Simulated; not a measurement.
**Single-point calculation of AlMgNH4**

- system: AlMgNH4
- method: RKS wB97M-V/def2-TZVPP

The geometry comes from this level: PBE0-D4/def2-TZVP.

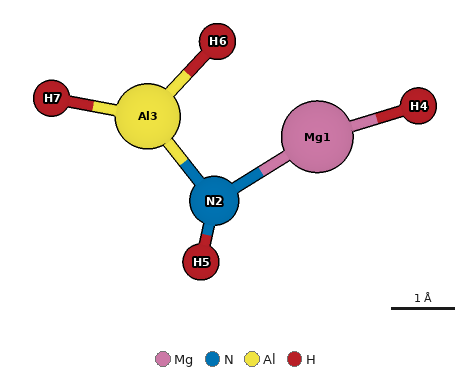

The structure as given in the input (ball-and-stick view, seen on its broad side; atoms are numbered from 1 in the order of the input). Sticks mark near contacts. Bond lengths as drawn: Al–H 1.58 to 1.64 Å, Al–N 1.74 Å, H–Mg 1.70 Å, H–N 1.01 Å and Mg–N 1.95 Å.

## Summary

```tsv
quantity	value
outcome	converged
total energy	−13596.5211 eV
SCF solution under orbital rotations	stable
hardware	2 threads of Arm Neoverse V1, 23 GiB of memory available, shared host
wall time	10 s (CPU time 17 s)
peak memory	0.41 GiB
```

## Input file
```yaml
crystal:
  periodic: [false, false, false]
  atoms:
    - {symbol: Mg, position_ang: [-1.366537, -0.027284, -0.630605]}
    - {symbol: N, position_ang: [0.333414, -0.924502, -0.315685]}
    - {symbol: Al, position_ang: [1.051373, 0.336864, 0.644319]}
    - {symbol: H, position_ang: [-2.937886, 0.386222, -1.131205]}
    - {symbol: H, position_ang: [0.713814, -1.815306, -0.592823]}
    - {symbol: H, position_ang: [-0.194978, 1.405848, 0.620238]}
    - {symbol: H, position_ang: [2.400800, 0.638159, 1.405761]}
basis:
  gaussian: {orbitals: def2-TZVPP}
hamiltonian: {xc: {name: wB97M-V}}
```

Launched with:
```bash
dft run in.yaml --threads 2 --pin off --events-out ev --progress --plain --max-ram 4352MiB
```

## Log
```
Functional definition: wB97M-V
  name "wB97M-V"
  cite "Mardirossian & Head-Gordon, J. Chem. Phys. 144, 214110 (2016) doi:10.1063/1.4952647"
  cite "Becke, J. Chem. Phys. 107, 8554 (1997) doi:10.1063/1.475007"
  cite "Vydrov & Van Voorhis, J. Chem. Phys. 133, 244103 (2010) doi:10.1063/1.3521275"
  # Of w^i u^j: cxij and so on, Table III.
  parameter omega = 0.3/bohr
  parameter cx = 0.15
  parameter cx01 = 1.007
  parameter cx10 = 0.259
  parameter css00 = 0.443
  parameter css04 = -1.437
  parameter css10 = -4.535
  parameter css20 = -3.390
  parameter css43 = 4.278
  parameter cos00 = 1.000
  parameter cos10 = 1.358
  parameter cos20 = 2.924
  parameter cos21 = -8.812
  parameter cos60 = -1.390
  parameter cos61 = 9.142
  parameter b = 6.0
  parameter c = 0.01
  gx(w, u) = 1 - cx + cx01*u + cx10*w
  gss(w, u) = css00 + css04*u^4 + css10*w + css20*w^2 + css43*w^4*u^3
  gos(w, u) = cos00 + cos10*w + (cos20 + cos21*u)*w^2 + (cos60 + cos61*u)*w^6
  exchange = spin_sum(e_x_unif_sr(omega)*gx(b97_w, b97_u_x)) + cx*exact_x_sr(omega) + exact_x_lr(omega)
  correlation = spin_sum(e_c_pw_mod_same_spin*gss(b97_w, b97_u_same))
      + integral(e_c_pw_mod_opposite_spin*gos(b97_w_opposite, b97_u_opposite)) + vv10(b, c)
951 factors; their error is unknown
252 factors; integrals over basis functions are off by at most 2.6e-5 eV
mean field evaluation 1: about -13588.0884 eV, gradient 6.4e1 eV
mean field evaluation 2: about -13578.7379 eV, gradient 8.6e1 eV
mean field evaluation 4: about -13596.4980 eV, gradient 8.6e-1 eV
mean field evaluation 8: about -13596.5210 eV, gradient 1.7e-1 eV
mean field evaluation 16: about -13596.5211 eV, gradient 5.3e-5 eV
mean field -13596.52107464 eV, -499.6629334402 hartree, gradient 5.3e-5 eV, S^2 0.000000; 0 other end points of the search recorded, 0 dependent functions left out
reference -13596.52113750 eV, -499.6629357499 hartree; 18, 18 occupied and 143, 143 virtual orbitals, 951 factors
Total energy: -13596.52113750 eV, -499.6629357499 hartree
```
